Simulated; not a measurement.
# EuZn2P2: how far a computed U hangs on its recipe

Linear response gives U from how a shell's filling answers a small shift of its potential. The runs below do this for EuZn2P2.

Main program and level: unnamed code; functionals named at each step; plane waves, U on orthogonalised atomic orbitals unless named otherwise, collinear spin, no spin–orbit coupling.

### 1. The starting structure

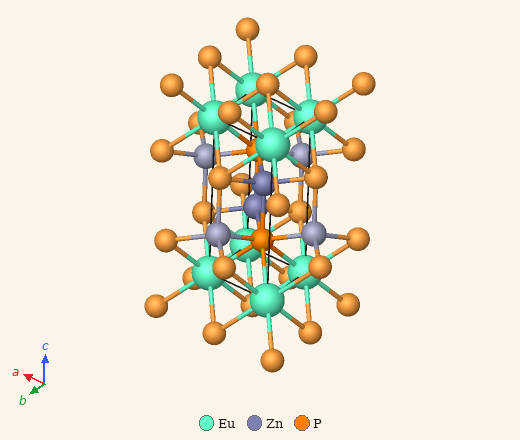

Start, viewed from a free direction; europium green, zinc blue, phosphorus orange. Some periodic images of atoms are drawn too.

The cell comes from a database of computed structures, and need not be the one that the compound takes in experiment.

### 2. Choosing the state

The response depends on the magnetic state, so a state is chosen first, with a typed U.

2 starts were run under PBE with U = 6.12 eV on Eu f, ortho-atomic projectors; the lowest per atom is taken, and its run is shown. Energies are taken at zero occupation width.

Contents of input.yaml:

```yaml
crystal:
  lattice:
    - [4.064188119, 0.0, 0.0]
    - [-2.032094059, 3.519690156, 0.0]
    - [0.0, 0.0, 6.91072704]
  atoms:
    - { symbol: Eu, position: [0.0, 0.0, 0.0], spin: 7.0 }
    - { symbol: Zn, position: [0.666666667, 0.333333333, 0.36594143] }
    - { symbol: Zn, position: [0.333333333, 0.666666667, 0.63405857] }
    - { symbol: P, position: [0.666666667, 0.333333333, 0.72976618] }
    - { symbol: P, position: [0.333333333, 0.666666667, 0.27023382] }
magnetization:
  spin_polarized: true
kpoints:
  mp_grid: { grid: [9, 9, 5] }
hamiltonian:
  xc: pbe
  hubbard:
    sites: [{ species: Eu, l: f, u_eff: 6.12 }]
    projectors: ortho-atomic
scf:
  occupations: { method: fermi_dirac, width: 0.1 }
output:
  eigenvalues: true
```

Command:

```bash
$ dft run input.yaml --threads 4 --pin off --max-ram 8192MiB --backend cpu --events-out ev --progress --plain --runs-dir out
```

Numbers of over 12 decimals in the logs are rounded to 6 here.

What it wrote:

```text
Engine: dft, aarch64-unknown-linux-gnu
Pseudopotentials: kind: paw
Pseudopotential: Eu, paw, valence charge 17, recommended cutoff 420 eV (normal), Eu.paw
Pseudopotential: Zn, paw, valence charge 12, recommended cutoff 420 eV (normal), Zn.paw
Pseudopotential: P, paw, valence charge 5, recommended cutoff 420 eV (normal), P.paw
Functional definition: PBE
  parameter kappa = 0.804
  parameter beta = 0.066725
  exchange = pbe_x(kappa = kappa, mu = beta*pi^2/3)
  correlation = pbe_c(beta = beta)
Crystal: 5 atoms, lattice volume = 98.856 Å³
Basis set: ecut = 420 eV, 1955 PW (Γ)
Bands: 39, of which v1, the nominal top of the filled ones, is band 26 counted from 1 (25 counted from 0)
Symmetry: 12 space group operations
Space group: P-3m1 (ITA 164), of the structure as read, at distance tolerance 4.6e-5 Å
Magnetic group: BNS 164.85 (UNI 1315), of the structure as read, at distance tolerance 4.6e-5 Å
k-points: 50 of 405
Non-local potential: Eu, projectors of the file, l = 0: 3, l = 1: 2, l = 2: 2, l = 3: 3
Non-local potential: Zn, projectors of the file, l = 0: 2, l = 1: 2, l = 2: 3, l = 3: 1
Non-local potential: P, projectors of the file, l = 0: 2, l = 1: 2, l = 2: 2
PAW form: soft (Blöchl's): semilocal exchange-correlation on the pseudo side does not see the compensation charge
PAW one-centre angular grid: Eu, 590 points (default); XC on 64 Gauss nodes
PAW one-centre angular grid: Zn, 590 points (default); XC on 64 Gauss nodes
PAW one-centre angular grid: P, 110 points (default); XC on 64 Gauss nodes
[...]
Magnetization: 6.9997 μB (28.9998 up, 22.0002 down)
Absolute magnetization: 7.1765 μB (∫|ρ↑−ρ↓|, with the PAW one-centre terms)
Spin contamination: 0.0169 ħ² per cell (⟨S²⟩ above its minimum at these occupations)
Per-site moments (μB) at R_I (Å): [(6.868628, 1.237051), (-0.00417909, 1.005632), (-0.00417909, 1.005632), (-0.028024, 1.005632), (-0.028024, 1.005632)]
Free energy (F): -16919.242918 eV
Harris-Foulkes:  -16919.242918 eV  (|F-HF|=6.34e-8)
Internal energy: -16919.239145 eV  (E = F + TS)
E sigma→0 (E₀):  -16919.241031 eV
Entropy (-TS):   -0.003774 eV (-0.755 meV/atom)
Fermi energy:    10.128178 eV
--- Per-component energies (eV) ---
  E_band       = 87.416180
  E_kinetic    = 755.975290
  E_local      = -5633.446482  (includes V_loc(G=0)·N_el)
  E_nonlocal   = 1771.476336
  E_hartree    = 2337.421594
  E_xc         = -576.853210
  E_vxc        = -431.396575  (∫ρ·V_xc dr)
  E_hubbard    = 0.220386  (on-site DFT+U / exact-exchange correction)
  E_vhub       = -20.839016  (the Hubbard potential's part of the band-sum identity)
  E_paw        = -11182.148956  (= ΣΔE_a)
  E_vpaw       = -1029.207627  (= ΣTr[D̂ρ^β])
  E_aug_tail   = -0.000734  (compensation charges beyond the density's cutoff)
  E_ewald      = -4391.883370
  E_smearing   = -0.003774  (= −TS)
  E_closure    = -0.000000  (closes the sum)
  Σ components = -16919.242918   (vs F -16919.242918, Δ=0.00e0)
--- Band table (eV; the first three rows and the last of 100) ---
  k-point 0 ↑: bands = [... 22 lower, 8.2757, 8.3072, 8.3072, 8.3993, 10.0335, 10.0964, 10.0964, 10.8869, ... 9 higher]
  k-point 1 ↑: bands = [... 22 lower, 8.3078, 8.3994, 8.4390, 8.4390, 9.2639, 9.8520, 9.8520, 10.6593, ... 9 higher]
  k-point 2 ↑: bands = [... 22 lower, 8.3106, 8.3993, 8.5207, 8.7373, 8.7373, 9.4198, 9.4198, 10.5419, ... 9 higher]
  k-point 49 ↓: bands = [... 22 lower, 12.3037, 12.3037, 14.2793, 14.6310, 14.6310, 14.8548, 16.4092, 16.4092, ... 9 higher]
Occupation matrices written to <dir>
[key lines of the parts left out:]
SCF converged after 14 iterations (8 of them in the search for the orbital order of the open f shells)
```

Wall time 18 s (4 threads of Arm Neoverse V1, shared host); peak memory 0.63 GiB.

In the SCF lines HF is the Harris–Foulkes energy and dr2 the Hartree energy of the density residual, in eV; the loop may stop once dr2 is under the threshold and the program's other checks hold. Hψ counts applications of the Hamiltonian.

```tsv
start	atoms	final state	energy (meV an atom)
parallel +	5	ferromagnetic	0.0
compensated q=(0,1/2,0) +−	10	antiferromagnetic	0.9
```

Spin moment in the sphere by atom:

```tsv
atom	spin moment in the sphere (μB)
Eu1	6.87
Zn2	0.00
Zn3	0.00
P4	-0.03
P5	-0.03
```

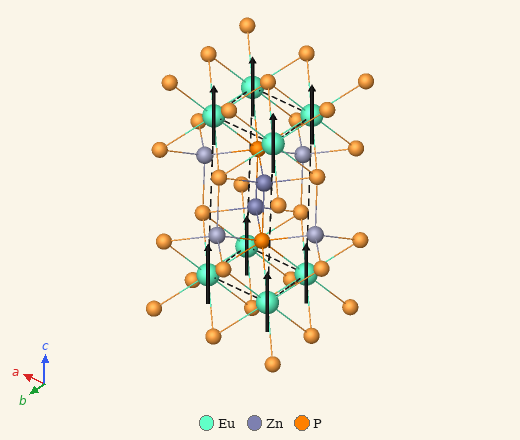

Spin moment in the sphere as arrows, the longest 6.87 μB. Up and down stand for the sign. Arrows give size and sign along the axis of quantisation, drawn up and down the page. Some periodic images of atoms are drawn too.

Spin density of the compensated q=(0,1/2,0) +− start:

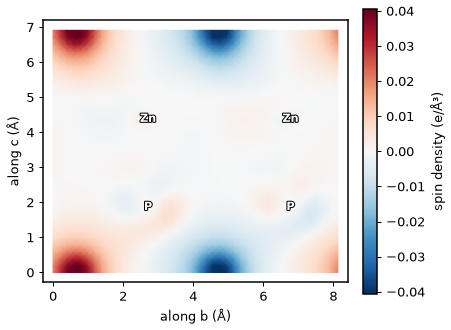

Spin density in the bc plane at fractional x = 0.333, with atoms of Zn and P within 0.2 Å of it.

### 3. PBE

A run without U, to see what the plain functional makes of this start.

input.yaml, the sections that differ from step 2:

```yaml
crystal:
  lattice:
    - [4.064188119, 0.0, 0.0]
    - [-2.032094059, 3.519690156, 0.0]
    - [0.0, 0.0, 6.91072704]
  atoms:
    - { symbol: Eu, position: [0.0, 0.0, 0.0], spin: 7.6 }
    - { symbol: Zn, position: [0.666666667, 0.333333333, 0.36594143] }
    - { symbol: Zn, position: [0.333333333, 0.666666667, 0.63405857] }
    - { symbol: P, position: [0.666666667, 0.333333333, 0.72976618] }
    - { symbol: P, position: [0.333333333, 0.666666667, 0.27023382] }
hamiltonian:
  xc: pbe
# magnetization, kpoints, scf, output: as in step 2
```

What it wrote:

```text
Warning: where an SCF of this run starts from atoms to list the orders of its open shells, Eu (site 0, from 0) starts with 6.32 μB on its 4f shell and 0.68 μB on its 5d shell, in the place of the 7.60 μB that the deck gives it: its open shells can hold no more by Hund's first rule. To start from spheres of the given moment, type scf.initial_density.shell_occupations: []
[...]
Crystal: 5 atoms, lattice volume = 98.856 Å³
Basis set: ecut = 420 eV, 1955 PW (Γ)
Bands: 36, of which v1, the nominal top of the filled ones, is band 26 counted from 1 (25 counted from 0)
Symmetry: 12 space group operations
[...]
k-points: 50 of 405
[...]
Starting moments: Σ|m| = 7.6 μB on 1 of 5 sites
[...]
SCF iter   1: F=—  HF=-16920.168463 eV  |F-HF|=—  |Δ(HF+E_count)|=         —  Δρ=3.61e-2 (↑3.61e-2 ↓2.90e-2)  dr2=6.00e0  dr2_m=3.36e-1  M=6.913 μB ∫|m|=7.030 μB  β_m=0.30  ethr=3.10e-3  ⟨swp⟩=6.7  Hψ=16844  notcnv=0
[...]
SCF iter  13: F=-16919.658530 eV  HF=-16919.658530 eV  |F-HF|=1.48e-9  |Δ(HF+E_count)|=   2.54e-8  Δρ=2.03e-6 (↑2.03e-6 ↓1.03e-6)  dr2=9.26e-9  dr2_m=6.81e-10  M=6.966 μB ∫|m|=7.097 μB  ethr=9.68e-11  ⟨swp⟩=6.9  Hψ=15639  notcnv=0
SCF 1 converged in 13 iterations: F = -16919.658530 eV  dr2 = 9.26e-9
[...]
SCF converged after 13 iterations
Magnetization: 6.9664 μB (28.9832 up, 22.0168 down)
Absolute magnetization: 7.1004 μB (∫|ρ↑−ρ↓|, with the PAW one-centre terms)
[...]
Per-site moments (μB) at R_I (Å): [(6.712967, 1.237051), (0.00319502, 1.005632), (0.00319502, 1.005632), (-0.022609, 1.005632), (-0.022609, 1.005632)]
Free energy (F): -16919.658530 eV
[...]
Internal energy: -16919.594070 eV  (E = F + TS)
E sigma→0 (E₀):  -16919.626300 eV
Entropy (-TS):   -0.064461 eV (-12.892 meV/atom)
Fermi energy:    10.527402 eV
[...]
--- Band table (eV; the first three rows and the last of 100) ---
  k-point 0 ↑: bands = [... 22 lower, 9.9151, 10.0469, 10.0469, 10.1376, 10.3473, 10.5998, 10.5998, 11.0153, ... 6 higher]
  k-point 1 ↑: bands = [... 22 lower, 9.8812, 10.0489, 10.0489, 10.1376, 10.1427, 10.4578, 10.4578, 10.7196, ... 6 higher]
  k-point 2 ↑: bands = [... 22 lower, 9.8872, 10.0518, 10.0518, 10.0952, 10.1376, 10.3050, 10.3050, 10.5402, ... 6 higher]
  k-point 49 ↓: bands = [... 22 lower, 12.2002, 12.2002, 13.8176, 14.1058, 14.1058, 14.2987, 14.7138, 14.7138, ... 6 higher]
```

It took 10 s on 4 threads; peak memory 0.62 GiB.

This step gave:

- magnetization: 6.966 μB
- final state: ferromagnetic
- largest moment: 6.713 μB

### 4. PBE, one cell

The cheapest recipe shifts the site in the one cell.

Changes to input.yaml since step 3:

```diff
@@ -14,5 +14,8 @@
 kpoints:
-  mp_grid: { grid: [9, 9, 5] }
+  mp_grid: { grid: [8, 8, 4] }
 hamiltonian:
   xc: pbe
+  hubbard:
+    sites: [{ species: Eu, l: f, u_eff: linear-response }]
+    projectors: ortho-atomic
 scf:
```

What it wrote:

```text
[...]
davidson cushion auto → off  (block headroom 6 ≥ Hubbard manifold empty extent 4; pin scf.eigensolver.cushion to override)
LR-U cycle 1: input U_eff = [0.000] eV
Crystal: 5 atoms, lattice volume = 98.856 Å³
Basis set: ecut = 420 eV, 1955 PW (Γ)
Bands: 36, of which v1, the nominal top of the filled ones, is band 26 counted from 1 (25 counted from 0)
Symmetry: 12 space group operations
[...]
k-points: 35 of 256
[...]
Starting moments: Σ|m| = 7.6 μB on 1 of 5 sites
[...]
SCF iter   9: F=—  HF=-16919.256656 eV  |F-HF|=—  |Δ(HF+E_count)|=   4.20e-1  Δρ=3.60e-3 (↑3.60e-3 ↓1.51e-3)  dr2=2.13e-2  dr2_m=2.23e-3  M=6.969 μB ∫|m|=7.099 μB  β_m=0.30  ethr=3.22e-4  ⟨swp⟩=3.9  Hψ=5996  notcnv=0  defer=2
[...]
spin-set hold released at iteration 9 (site moments contracting): the magnetisation degrees of freedom join the quasi-Newton model from the next iteration; the mixer history was flushed
SCF iter  10: F=—  HF=-16919.459357 eV  |F-HF|=—  |Δ(HF+E_count)|=   2.03e-1  Δρ=1.63e-3 (↑1.48e-3 ↓1.63e-3)  dr2=4.57e-3  dr2_m=1.34e-3  M=6.962 μB ∫|m|=7.090 μB  β_m=0.57  ethr=4.19e-5  ⟨swp⟩=4.5  Hψ=5676  notcnv=0  defer=3
[...]
SCF iter  17: F=—  HF=-16919.658402 eV  |F-HF|=—  |Δ(HF+E_count)|=   2.63e-6  Δρ=4.42e-5 (↑4.42e-5 ↓1.20e-5)  dr2=3.73e-6  dr2_m=3.25e-7  M=6.967 μB ∫|m|=7.097 μB  β_m=0.72  ethr=1.02e-8  ⟨swp⟩=4.3  Hψ=9412  notcnv=0
eigensolver tolerance schedule: the retry pair's looser diagonalisation over-reported the residual by 0.39 of it (diagonalisation noise at 0.42 of the residual, at the tolerance the schedule requests for it); recorded, not acted on — ethr = c·dr2/N_el stays at c = 1.0e-1
SCF iter  18: F=—  HF=-16919.658402 eV  |F-HF|=—  |Δ(HF+E_count)|=   3.98e-7  Δρ=2.65e-5 (↑2.65e-5 ↓4.98e-6)  dr2=6.86e-7  dr2_m=1.83e-7  M=6.966 μB ∫|m|=7.097 μB  β_m=0.86  ethr=7.31e-9  ⟨swp⟩=3.3  Hψ=4889  notcnv=0
[...]
SCF iter  23: F=-16919.658402 eV  HF=-16919.658402 eV  |F-HF|=0.00e0  |Δ(HF+E_count)|=  7.28e-12  Δρ=5.77e-8 (↑5.77e-8 ↓2.87e-8)  dr2=6.76e-12  dr2_m=7.84e-13  M=6.966 μB ∫|m|=7.097 μB  ethr=1.00e-12  ⟨swp⟩=2.0  Hψ=4354  notcnv=0
SCF 1 converged in 23 iterations: F = -16919.658402 eV  dr2 = 6.76e-12
[...]
Starting moments: Σ|m| = 7.6 μB on 1 of 5 sites; this step starts from the density that it was given
[...]
SCF 2 converged in 11 iterations: F = -16919.573466 eV  dr2 = 2.01e-12
LR-U cycle 1: largest |computed − input| of the U and V asked for = 6.5433 eV
LR-U result after 1 cycle(s), on one cell, whose images are shifted too, at d_alpha = 0.0125 eV:
  orbit [0]: n₀ = 6.7956, χ₀ = -0.4075 eV⁻¹, χ = -0.1111 eV⁻¹, U = 6.543 eV (written back: yes)
Signs of the perturbation — each orbit's converged response is one sign's alone; on orbit [0], the minus sign is not solved: the plus sign's trace and free energy read its response alike
[...]
SCF 3 converged in 14 iterations: F = -16919.226480 eV  dr2 = 4.02e-9
SCF converged after 14 iterations
an eigenvalue changed by more than its tolerance at an iteration that met the thresholds in force, so the SCF went on 1 time: the last check found none over its tolerance
Magnetization: 6.9997 μB (28.9999 up, 22.0001 down)
Absolute magnetization: 7.1783 μB (∫|ρ↑−ρ↓|, with the PAW one-centre terms)
[...]
Per-site moments (μB) at R_I (Å): [(6.872750, 1.237051), (-0.00435966, 1.005632), (-0.00435966, 1.005632), (-0.028154, 1.005632), (-0.028154, 1.005632)]
Free energy (F): -16919.226480 eV
[...]
Internal energy: -16919.222642 eV  (E = F + TS)
E sigma→0 (E₀):  -16919.224561 eV
Entropy (-TS):   -0.003838 eV (-0.768 meV/atom)
Fermi energy:    10.122892 eV
[...]
--- Band table (eV; the first three rows and the last of 70) ---
  k-point 0 ↑: bands = [... 22 lower, 8.1351, 8.2263, 8.2764, 8.2764, 10.0202, 10.0753, 10.0753, 10.8758, ... 6 higher]
  k-point 1 ↑: bands = [... 22 lower, 8.1365, 8.2264, 8.4942, 8.4942, 8.9692, 9.7181, 9.7181, 10.6199, ... 6 higher]
  k-point 2 ↑: bands = [... 22 lower, 8.1386, 8.2264, 8.2861, 8.8220, 8.8220, 9.2720, 9.2720, 10.5262, ... 6 higher]
  k-point 34 ↓: bands = [... 22 lower, 11.8934, 12.4570, 13.7362, 14.3732, 15.0041, 15.0537, 16.0628, 16.5202, ... 6 higher]
Occupation matrices written to <dir>
```

Wall time 23 s (4 threads); peak memory 0.65 GiB.

The response of each shell:

```tsv
site	electrons	χ₀ (1/eV)	χ (1/eV)	U (eV)
Eu1	6.796	-0.4075	-0.1111	6.54
```

For Eu1 the on-site elements alone give 1/χ₀ − 1/χ = 6.54 eV, the inverses of the full matrices 6.54 eV, and the program reports 6.54 eV. The state, moments and gap printed next belong to the closing SCF at this U.

Read from the output:

```yaml
magnetization: 7 μB
final_state: ferromagnetic
largest_moment: 6.873 μB
```

U on Eu is 6.54 eV. All images of the site are shifted together here, so the value is not converged.

### 5. PBE, q-mesh 2×2×1

A mesh of wavevectors stands for a supercell in which the shifted site is farther from its images.

Changes to input.yaml since step 4:

```diff
@@ -20,2 +20,3 @@
     projectors: ortho-atomic
+    lr: { qmesh: [2, 2, 1] }
 scf:
```

What it wrote:

```text
[...]
LR-U cycle 1: input U_eff = [0.000] eV
Crystal: 5 atoms, lattice volume = 98.856 Å³
Basis set: ecut = 420 eV, 1955 PW (Γ)
Bands: 36, of which v1, the nominal top of the filled ones, is band 26 counted from 1 (25 counted from 0)
Symmetry: 12 space group operations
[...]
k-points: 35 of 256
[...]
Starting moments: Σ|m| = 7.6 μB on 1 of 5 sites
[...]
SCF iter  23: F=-16919.658402 eV  HF=-16919.658402 eV  |F-HF|=0.00e0  |Δ(HF+E_count)|=  7.28e-12  Δρ=5.77e-8 (↑5.77e-8 ↓2.87e-8)  dr2=6.76e-12  dr2_m=7.84e-13  M=6.966 μB ∫|m|=7.097 μB  ethr=1.00e-12  ⟨swp⟩=2.0  Hψ=4354  notcnv=0
SCF 1 converged in 23 iterations: F = -16919.658402 eV  dr2 = 6.76e-12
[...]
LR-U reference ψ shed before the perturbed-orbit SCFs — 0.07 GiB of wavefunction and exchange-operator storage released
NSCF: frozen V_eff on 35 k-points
[...]
DFPT response loops at q = (0, -0.5, 0) (fractional): preconditioner auto → Kerker (q_TF=auto, 2.443 Å⁻¹) (partly filled bands, converged f_vac=0.010); β = 1.00, the filter's whole step (`scf.mixing.beta` (0.30) is not read by the response loops under this deck's `scf.mixing.preconditioner`; to damp them name `kerker` or `kerker_dos`, under which they read `scf.mixing.beta`, and type it under 1.00, their step now; both keys bind the ground state too); Broyden in place of MSR1
[...]
LR-U cycle 1: largest |computed − input| of the U and V asked for = 7.2089 eV
LR-U result after 1 cycle(s), on the 2×2×1 q mesh at shift [0, 0, 0]:
[...]
q = [0.0000, 0.0000, 0.0000], weight 0.2500: sites [0] shifted on 35 pairs of k-points with 46 bands, 7 passes, the loops' stops and last bands leave some 5.4e-5 eV⁻¹ in χ
[...]
SCF 2 converged in 14 iterations: F = -16919.204685 eV  dr2 = 3.47e-9
SCF converged after 14 iterations
[...]
Magnetization: 6.9999 μB (28.9999 up, 22.0001 down)
Absolute magnetization: 7.1807 μB (∫|ρ↑−ρ↓|, with the PAW one-centre terms)
[...]
Per-site moments (μB) at R_I (Å): [(6.878527, 1.237051), (-0.00463155, 1.005632), (-0.00463155, 1.005632), (-0.028198, 1.005632), (-0.028198, 1.005632)]
Free energy (F): -16919.204685 eV
[...]
Internal energy: -16919.201164 eV  (E = F + TS)
E sigma→0 (E₀):  -16919.202925 eV
Entropy (-TS):   -0.003522 eV (-0.704 meV/atom)
Fermi energy:    10.113351 eV
[...]
--- Band table (eV; the first three rows and the last of 70) ---
  k-point 0 ↑: bands = [... 22 lower, 7.8600, 7.9501, 8.2771, 8.2771, 10.0012, 10.0464, 10.0464, 10.8603, ... 6 higher]
  k-point 1 ↑: bands = [... 22 lower, 7.8614, 7.9501, 8.4793, 8.4793, 8.9089, 9.6850, 9.6850, 10.6175, ... 6 higher]
  k-point 2 ↑: bands = [... 22 lower, 7.8631, 7.9501, 8.0385, 8.8234, 8.8234, 9.2162, 9.2162, 10.5271, ... 6 higher]
  k-point 34 ↓: bands = [... 22 lower, 11.8962, 12.4599, 13.7413, 14.3796, 15.0091, 15.0669, 16.0702, 16.5335, ... 6 higher]
Occupation matrices written to <dir>
```

The job ended after 80 s (4 threads; peak memory 1.4 GiB).

The response of each shell:

```tsv
site	electrons	χ₀ (1/eV)	χ (1/eV)	U (eV)
Eu1	6.796	-0.8603	-0.1185	7.21
```

For Eu1 the on-site elements alone give 1/χ₀ − 1/χ = 7.28 eV, the inverses of the full matrices 7.09 eV, and the program reports 7.21 eV, after an interpolation towards a dense mesh that it makes on unshifted meshes and on single cells of several shells. The state, moments and gap printed next belong to the closing SCF at this U.

Read from the output:

```
magnetization  : 7 μB
final state    : ferromagnetic
largest moment : 6.879 μB
```

U on Eu is 7.21 eV here against 6.54 eV (+10 %) in the run that differs in the way the response is sampled alone (PBE, one cell), at 3.6 times its CPU time. Only one of the two values carries the program's interpolation, which is part of the difference.

### 6. PBE, shifted q-mesh 2×2×1

A mesh of wavevectors stands for a supercell in which the shifted site is farther from its images; shifted off q = 0, it leaves out the wavevector at which all images move together.

Changes to input.yaml since step 5:

```diff
@@ -20,3 +20,3 @@
     projectors: ortho-atomic
-    lr: { qmesh: [2, 2, 1] }
+    lr: { qmesh: [2, 2, 1], qmesh_shift: [0.5, 0.5, 0.5] }
 scf:
```

What it wrote:

```text
[...]
LR-U cycle 1: input U_eff = [0.000] eV
Crystal: 5 atoms, lattice volume = 98.856 Å³
Basis set: ecut = 420 eV, 1955 PW (Γ)
Bands: 36, of which v1, the nominal top of the filled ones, is band 26 counted from 1 (25 counted from 0)
Symmetry: 12 space group operations
[...]
k-points: 35 of 256
[...]
Starting moments: Σ|m| = 7.6 μB on 1 of 5 sites
[...]
k-point 0 ↑: bands = [... 22 lower, 7.8086, 7.8984, 8.2771, 8.2771, 9.9980, 10.0416, 10.0416, 10.8576, ... 6 higher]
  k-point 1 ↑: bands = [... 22 lower, 7.8100, 7.8985, 8.4773, 8.4773, 8.8996, 9.6797, 9.6797, 10.6170, ... 6 higher]
  k-point 2 ↑: bands = [... 22 lower, 7.8117, 7.8985, 7.9928, 8.8236, 8.8236, 9.2074, 9.2074, 10.5272, ... 6 higher]
  k-point 34 ↓: bands = [... 22 lower, 11.8967, 12.4603, 13.7420, 14.3807, 15.0097, 15.0691, 16.0714, 16.5357, ... 6 higher]
Occupation matrices written to <dir>
[key lines of the parts left out:]
SCF converged after 13 iterations
Magnetization: 6.9999 μB (29.0000 up, 22.0000 down)
Free energy (F): -16919.200836 eV
Fermi energy:    10.111759 eV
```

It took 2.6 min on 4 threads; peak memory 2.1 GiB.

Site by site:

```tsv
site	electrons	χ₀ (1/eV)	χ (1/eV)	U (eV)
Eu1	6.796	-1.014	-0.1202	7.33
```

For Eu1 the on-site elements alone give 1/χ₀ − 1/χ = 7.33 eV, the inverses of the full matrices 7.33 eV, and the program reports 7.33 eV. The state, moments and gap printed next belong to the closing SCF at this U.

Numbers from this step:

* magnetization: 7 μB
* final state: ferromagnetic
* largest moment: 6.88 μB

U on Eu is 7.33 eV here against 7.21 eV (+2 %) in the run that differs in the way the response is sampled alone (PBE, q-mesh 2×2×1), at 2.0 times its CPU time. Only one of the two values carries the program's interpolation, which is part of the difference.

[end of part 1 of 2]

[Logs and program files are shortened in this print: banners, set-up blocks, solver, clock and traceback lines can be left out without a mark of their own.]

[Logs are printed without paths, hosts, clocks, repeated set-up lines and the standing remarks that a program may print on its own settings, such as how far it seeks lower states.]

[Hosts, paths, dates, database ids (printed as entryN), source tags and the programs' standing remarks are cut or masked in the printed files.]

[Where a cell is said to come from a database of computed structures, the database is the Materials Project.]
